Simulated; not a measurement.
# Charge state +1 of V_Br in Na3BrO (Pm-3m), part 2 of 2

Wanted: the geometry of V_Br at charge +1 in Na3BrO (Pm-3m), and the states that it brings. We take a cell of 60 host atoms with 1 Br taken out.

Plane-wave PAW DFT, PBEsol and r2SCAN; relaxation and single points of a defect supercell at fixed charge in a uniform background.

So far: The structure; Relaxation, PBEsol.

## 3. Single point on the relaxed structure

Level of this step: plane-wave PAW DFT, PBEsol; single point of a charged defect supercell on the structure relaxed with PBEsol.

Defect states can disperse in a cell of this size, so the energy is taken again at a 2×2×2 shifted mesh, on the relaxed structure. This run also reports how far each state near the gap is spread.

The sampling is now a 2×2×2 shifted mesh.

Input file qp1.point/input.yaml:

```yaml
crystal:
  checkpoint: "../qp1.relax.run"
  host: checkpoint
total_charge: 1
basis:
  ecutwfc: 420
  xc_grid: 2
hamiltonian:
  xc: pbesol
kpoints:
  mp_grid: { grid: [2, 2, 2], shift: [0.5, 0.5, 0.5] }
scf:
  occupations: { method: fermi_dirac, width: 0.01 }
  max_iter: 80
output:
  forces: true
  eigenvalues: true
  charged_corrections:
    epsilon: 3.26
    static_epsilon: 9.4
    defect_position: [0.666667, 0.666667, 0.5]
  eigenstates: { localisation: true }
  populations: true
  band_densities: [{ bands: [v1, v1] }, { bands: [c1, c1] }]
  write_density: true
  write_potential: true
  volumetric_format: npy
  elf: true
checkpoint:
  read: "../qp1.relax.run"
  write: "../qp1.point.run"
  compress: false
  write_wavefunctions: false
  write_every: 100000
```

Command:

```bash
$ dft run input.yaml --threads 4 --pin off --max-ram 7536MiB --backend cpu --events-out ev --progress --plain --runs-dir out
```

Numbers of over 12 decimals in the logs are rounded to 6 here.

The program printed:

```text
[...]
crystal.checkpoint: the structure is that of <dir>, a `relax` run, at its step 4: its result, under pbesol at a charge of 1 e; 59 atoms read, 0 with a starting moment; crystal.structure_sha256 for this input is
[...]
Crystal: 59 atoms, lattice volume = 1124.429 Å³
Basis set: ecut = 420 eV, 22007 PW (Γ), exchange–correlation on 144×180×128 points (8 copies of the dense FFT grid, shifted against one another)
Bands: 295, of which v1, the nominal top of the filled ones, is band 236 counted from 1 (235 counted from 0)
Symmetry: 1 space group operations
[...]
k-points: 4 of 8 (time reversal used)
[...]
SCF iter   6: F=-90016.515147 eV  HF=-90016.515147 eV  |F-HF|=1.69e-9  |Δ(HF+E_count)|=   7.91e-8  Δρ=1.99e-6  dr2=4.49e-8  ethr=2.12e-11  ⟨swp⟩=14.0  Hψ=8135  notcnv=0
SCF 1 converged in 6 iterations: F = -90016.515147 eV  dr2 = 4.49e-8
[...]
SCF converged after 6 iterations
Free energy (F): -90016.515147 eV
[...]
Internal energy: -90016.515147 eV  (E = F + TS)
E sigma→0 (E₀):  -90016.515147 eV
Fermi energy:    4.391903 eV
[...]
--- Forces (eV/Å), atoms counted from 1 ---
  atom   1  Na     0.00208325     0.00077426     0.00752301
  atom   2  Na    -0.00039509     0.00146953     0.00011988
  [... 21 atoms left out ...]
  atom  24  Na     0.00139387    -0.00419398    -0.00471452
  [... 7 atoms left out ...]
  atom  32  Na    -0.00046715     0.00155839    -0.00370295
  atom  33  Na    -0.00348615     0.00343665    -0.00424394
  [... 13 atoms left out ...]
  atom  47  Na     0.00094356    -0.00257437     0.00895417
  atom  48  Na     0.00111722     0.00358388     0.00381032
  [... 1 atom left out ...]
  atom  50  Na    -0.00263547    -0.00483274     0.00138384
  atom  51  Na     0.00163552    -0.00142791     0.00861916
  atom  52  Na     0.00339676     0.00371207     0.00157276
  atom  53  Na     0.00079071    -0.00827138     0.00051831
  atom  54  Na    -0.00281167     0.00262733     0.00032958
  [... 5 atoms left out ...]
  max |Σ_I F_I| component: 2.14e-4 eV/Å
--- Charged-cell corrections in eV (Makov–Payne, q = +1.000 e, ε = 3.260 of the electrons, 9.400 with the ions) ---
[...]
E_corr1          = +0.589695  (monopole, q²α_M/2εL)
  F Makov-Payne    = n/a  (the rows are of the electrons' constant alone; dft place-levels tells what screens the charge)
[...]
--- Band table (eV) ---
[...]
[... further k-points left out ...]
--- Löwdin populations: 59 sites ---
  site symbol       q [e]
     0     Na      8.3330
     1     Na      8.3340
  [... 21 atoms left out ...]
    23     Na      8.3283
  [... 7 atoms left out ...]
    31     Na      8.3292
    32     Na      8.3292
  [... 13 atoms left out ...]
    46     Na      8.3291
    47     Na      8.3292
  [... 1 atom left out ...]
    49     Na      8.3289
    50     Na      8.3289
    51     Na      8.3290
    52     Na      8.3290
    53     Na      8.3282
  [... 5 atoms left out ...]
  spilling = 0.004392 (of n_electrons = 472.000000)
--- Band densities, each state counted as filled ---
  window                                       electrons  max residual (eV)  cut levels
  bands: [v1, v1]                               2.000000             1.1e-9           0
  bands: [c1, c1]                               2.000000             6.8e-5           0
```

Wall time 1.9 min (4 threads of Arm Neoverse V1, shared host); peak memory 5.2 GiB; 6.8 min of CPU time.

Reading the cycles: dr2 is the Hartree energy of the density residual (eV), the measure of convergence; HF is the Harris–Foulkes estimate of the energy, which meets the free energy F at convergence.

Under PBEsol at a 2×2×2 shifted mesh the largest force component on this structure is 0.02 eV/Å.

States next to the filling edge at the first k-point, on the run's own zero (eigenstates.tsv). The participation number counts the atoms that a state is spread over, of 59; bands count from 0.

| spin | band | energy (eV) | occupation | participation | largest share on | share |
| --- | --- | --- | --- | --- | --- | --- |
| both | 230 | 3.200 | 2.00 | 7.1 | O29 | 0.25 |
| both | 231 | 3.217 | 2.00 | 10.3 | O14 | 0.19 |
| both | 232 | 3.246 | 2.00 | 7.2 | O29 | 0.19 |
| both | 233 | 3.269 | 2.00 | 6.4 | O13 | 0.20 |
| both | 234 | 3.291 | 2.00 | 9.9 | O14 | 0.16 |
| both | 235 | 3.316 | 2.00 | 7.0 | O14 | 0.19 |
| both | 236 | 5.564 | 0.00 | 27.9 | Na50 | 0.05 |
| both | 237 | 6.338 | 0.00 | 52.1 | Na32 | 0.03 |
| both | 238 | 6.740 | 0.00 | 43.1 | Na51 | 0.05 |
| both | 239 | 7.050 | 0.00 | 39.4 | Na33 | 0.05 |
| both | 240 | 7.521 | 0.00 | 43.5 | Na48 | 0.04 |

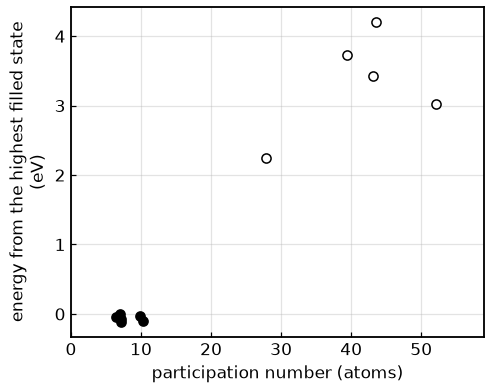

States next to the filling edge at the first k-point: energy against spread. Filled marks are occupied, open marks empty.

Under PBEsol at the first k-point of a 2×2×2 shifted mesh, the highest filled state is spread over 7 of 59 atoms, and the lowest empty one, 2.25 eV above it, is spread over 28 of 59 atoms.

Valence electrons by atom (Löwdin), nearest atoms first, with the excess over far atoms of the same element, which can also hold differences between inequivalent host sites (the log counts sites from 0):

| atom | distance from the centre (Å) | electrons | excess |
| --- | --- | --- | --- |
| Na47 | 3.32 | 8.329 | -0.005 |
| Na50 | 3.32 | 8.329 | -0.005 |
| Na48 | 3.32 | 8.329 | -0.005 |
| Na51 | 3.32 | 8.329 | -0.005 |
| Na33 | 3.33 | 8.329 | -0.005 |
| Na53 | 3.33 | 8.329 | -0.005 |
| Na52 | 3.33 | 8.329 | -0.005 |
| Na54 | 3.33 | 8.328 | -0.006 |

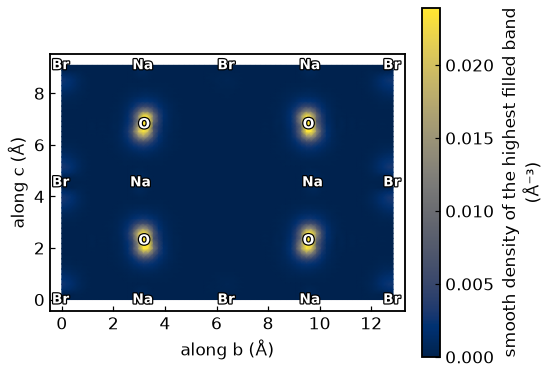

Smooth density of the highest filled band in the bc plane at fractional x = 0.667, through the centre, with atoms of Na and Br and O within 0.45 Å of it.

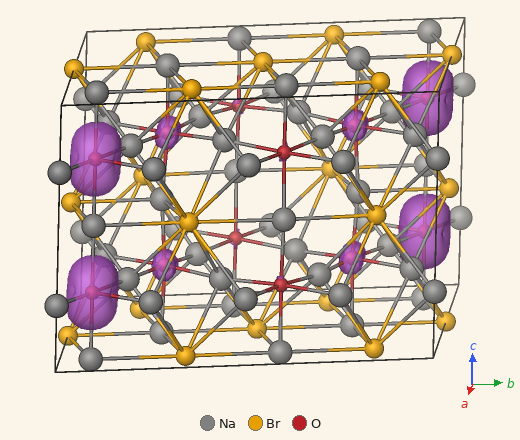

Surface of smooth density of the highest filled band = 0.013 Å⁻³, which holds about 70 % of the integral of its size.

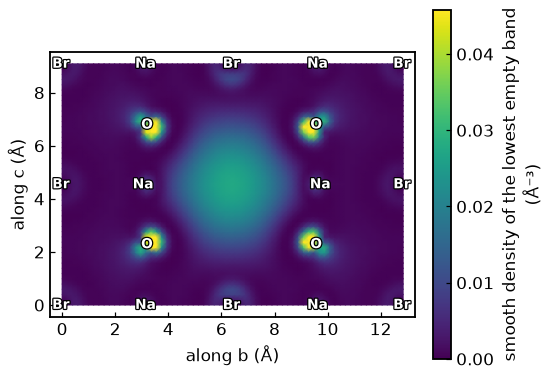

Smooth density of the lowest empty band in the bc plane at fractional x = 0.667, through the centre, with atoms of Na and Br and O within 0.45 Å of it.

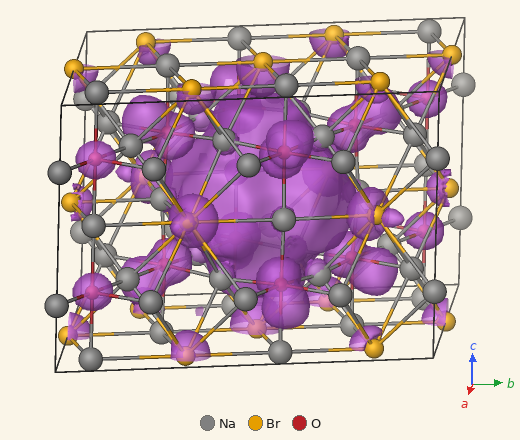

Surface of smooth density of the lowest empty band = 0.0019 Å⁻³, which holds about 70 % of the integral of its size.

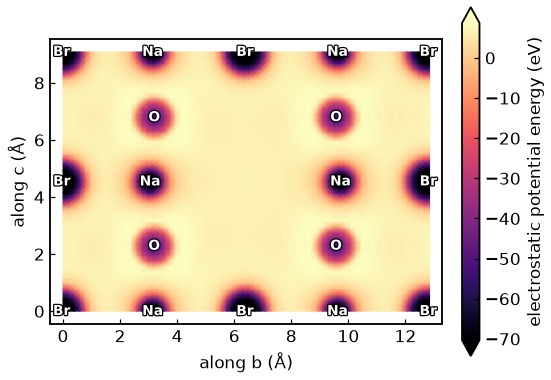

Electrostatic potential energy in the bc plane at fractional x = 0.667, through the centre, with atoms of Na and Br and O within 0.45 Å of it. With pseudopotentials it is smooth inside the atoms' cores, unlike the true potential.

## 4. Levels and charges at this geometry, r2SCAN

r2SCAN on the same structure is run to see how far the result rests on the functional, though not on the errors that semilocal functionals share; the sampling changes too, to one point at (¼, ¼, ¼), so differences hold both changes. This run also reports how far each state near the gap is spread.

The sampling is now one point at (¼, ¼, ¼).

qp1.r2scan/input.yaml, as its differences from qp1.point/input.yaml of step 3:

```diff
@@ -5,8 +5,8 @@
 basis:
-  ecutwfc: 420
+  ecutwfc: 500
   xc_grid: 2
 hamiltonian:
-  xc: pbesol
+  xc: r2scan
 kpoints:
-  mp_grid: { grid: [2, 2, 2], shift: [0.5, 0.5, 0.5] }
+  mp_grid: { grid: [1, 1, 1], shift: [0.25, 0.25, 0.25] }
 scf:
@@ -27,6 +27,4 @@
   volumetric_format: npy
-  elf: true
 checkpoint:
-  read: "../qp1.relax.run"
-  write: "../qp1.point.run"
+  write: "../qp1.r2scan.run"
   compress: false
```

The program printed:

```text
[...]
Crystal: 59 atoms, lattice volume = 1124.429 Å³
Basis set: ecut = 500 eV, 28611 PW (Γ), exchange–correlation on 150×192×144 points (8 copies of the dense FFT grid, shifted against one another)
Bands: 295, of which v1, the nominal top of the filled ones, is band 236 counted from 1 (235 counted from 0)
Symmetry: 1 space group operations
[...]
k-points: 1
[...]
SCF iter   1: F=—  HF=-91197.931065 eV  |F-HF|=—  |Δ(HF+E_count)|=         —  Δρ=1.41e-2  dr2=2.12e0  dr2_τ=6.94e-1  ethr=1.77e-3  ⟨swp⟩=7.0  Hψ=1178  notcnv=0  defer=2
[...]
SCF iter  11: F=-91197.808034 eV  HF=-91197.808034 eV  |F-HF|=5.82e-10  |Δ(HF+E_count)|=   3.90e-9  Δρ=8.10e-7  dr2=7.33e-9  dr2_τ=2.63e-10  ethr=2.12e-11  ⟨swp⟩=15.0  Hψ=2171  notcnv=0
SCF 1 converged in 11 iterations: F = -91197.808034 eV  dr2 = 7.33e-9
[...]
SCF converged after 11 iterations
[...]
atom  54  Na    -0.01178141     0.01220334     0.00564865
  [... 5 atoms left out ...]
  max |Σ_I F_I| component: 7.39e-2 eV/Å
[...]
E_corr1          = +0.589695  (monopole, q²α_M/2εL)
[...]
--- Band table (eV) ---
[...]
--- Löwdin populations: 59 sites ---
  site symbol       q [e]
     0     Na      8.3062
     1     Na      8.3071
  [... 21 atoms left out ...]
    23     Na      8.3029
  [... 7 atoms left out ...]
    31     Na      8.3038
    32     Na      8.3037
  [... 13 atoms left out ...]
    46     Na      8.3037
    47     Na      8.3038
  [... 1 atom left out ...]
    49     Na      8.3040
    50     Na      8.3033
    51     Na      8.3035
    52     Na      8.3035
    53     Na      8.3028
  [... 5 atoms left out ...]
  spilling = 0.004250 (of n_electrons = 472.000000)
--- Band densities, each state counted as filled ---
  window                                       electrons  max residual (eV)  cut levels
  bands: [v1, v1]                               2.000000             1.7e-9           0
  bands: [c1, c1]                               2.000000             4.3e-4           0
[key lines of the parts left out:]
Free energy (F): -91197.808034 eV
Fermi energy:    4.460959 eV
```

The job ended after 48 s (4 threads; peak memory 2.5 GiB; 3.1 min of CPU time).

Under r2SCAN at one point at (¼, ¼, ¼) the largest force component on this structure is 0.02 eV/Å.

Under r2SCAN at one point at (¼, ¼, ¼), the highest filled state is spread over 7 of 59 atoms, and the lowest empty one, 2.51 eV above it, is spread over 22 of 59 atoms.

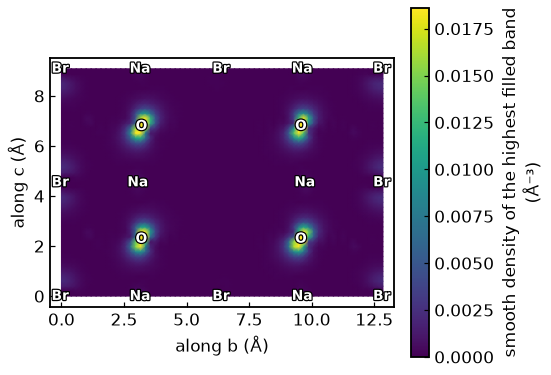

Smooth density of the highest filled band in the bc plane at fractional x = 0.667, through the centre, with atoms of Na and Br and O within 0.45 Å of it.

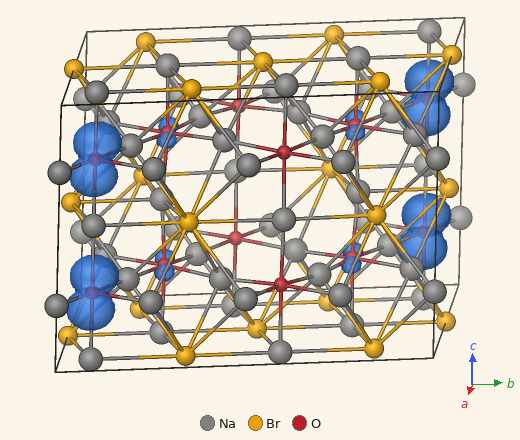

Surface of smooth density of the highest filled band = 0.021 Å⁻³, which holds about 70 % of the integral of its size.

## 5. Summary of results

```yaml
charge: +1
total_moment: none, the run has no spin polarisation
energy_gained_in_the_first_finished_relaxation_of_this_state_as_set_up: 0.73 eV, from the randomly displaced start
largest_displacement_from_the_ideal_sites_pbesol: 0.13 Å
atoms_nearest_to_the_centre_pbesol: Na 3.32, Na 3.32, Na 3.32, Na 3.32, Na 3.33, Na 3.33, Na 3.33, Na 3.33, Na 3.34, Na 3.34, Na 3.34, Na 3.35 Å
correction_by_place_levels_image_charge_and_alignment_pbesol: -0.02 eV
highest_filled_state_at_the_first_k_point_pbesol_2x2x2_shifted_mesh: spread over 7 of 59 atoms
lowest_empty_state_at_the_first_k_point_pbesol_2x2x2_shifted_mesh: 2.25 eV above it, spread over 28 of 59 atoms
highest_filled_state_at_the_first_k_point_r2scan_one_point_at: spread over 7 of 59 atoms
lowest_empty_state_at_the_first_k_point_r2scan_one_point_at: 2.51 eV above it, spread over 22 of 59 atoms
```

What this shows: At charge +1 the cell relaxes by 0.73 eV from its start (a figure that depends in part on that start) in its first finished relaxation; after the last one (PBEsol) atoms stand up to 0.13 Å from the ideal sites; at the first k-point (PBEsol, 2×2×2 shifted mesh) the highest filled state is spread over 7 of 59 atoms and the lowest empty one lies 2.25 eV above it. place-levels (PBEsol) holds charge +1 at 0 μB, and puts (+1/0) at 1.68 eV above the valence top, with a gap of 1.94 eV. The energy fell by 0.734 eV from the randomly displaced start; against the sites as typed, Na36 ends farthest off, by 0.13 Å, once the mean shift is taken out. Against a neutral run at the same places, place-levels reads the difference in charge as narrow (1.57 Å where it is widest against the cell, wide from 1.57 Å); the carrier so read can be that of either run. Keep in mind (PBEsol results): PBEsol makes the gap too small and tends to spread out bound carriers.

[Logs are printed without paths, hosts, clocks, repeated set-up lines and the standing remarks that a program may print on its own settings, such as how far it seeks lower states.]

[Hosts, paths, dates, database ids (printed as entryN), source tags and the programs' standing remarks are cut or masked in the printed files.]

[A defect's name tells the site on which it was built; relaxed atoms can leave that site.]

[For some hosts the program warned that the k-mesh of the response run may be too coarse for force constants and the static dielectric constant; such warnings are not shown here.]
